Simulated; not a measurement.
# Reflectivity of ZnAu

ZnAu in the cubic space group Pm3̄m; a = 3.147 Å. The program computed the response with PBE and spin–orbit coupling, from independent transitions between the bands, on a mesh of 12 × 12 × 12 k-points. The carriers enter as a Drude term with a damping of 0.05 eV, which is set by hand.

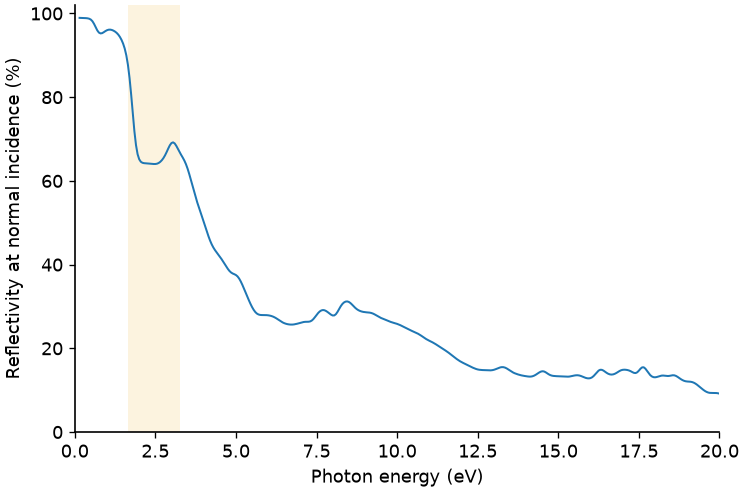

At 0.5 eV the metal reflects 99 % of the light. Within the visible range (shaded) the value runs between 64 and 88 %. Reflectivity falls under one half at 4.0 eV. The carriers alone would have a plasma energy of 9.2 eV; transitions between bands shape the curve as well.

Local fields are left out.

Cost of the run (SCF and optical response, PBE, spin-orbit, ZnAu, 2 atoms, k-mesh 9×9×9, cutoff 420 eV, dense mesh 12×12×12): 52 s of wall time on 4 threads of Intel Xeon Platinum 8488C (Sapphire Rapids), shared host.
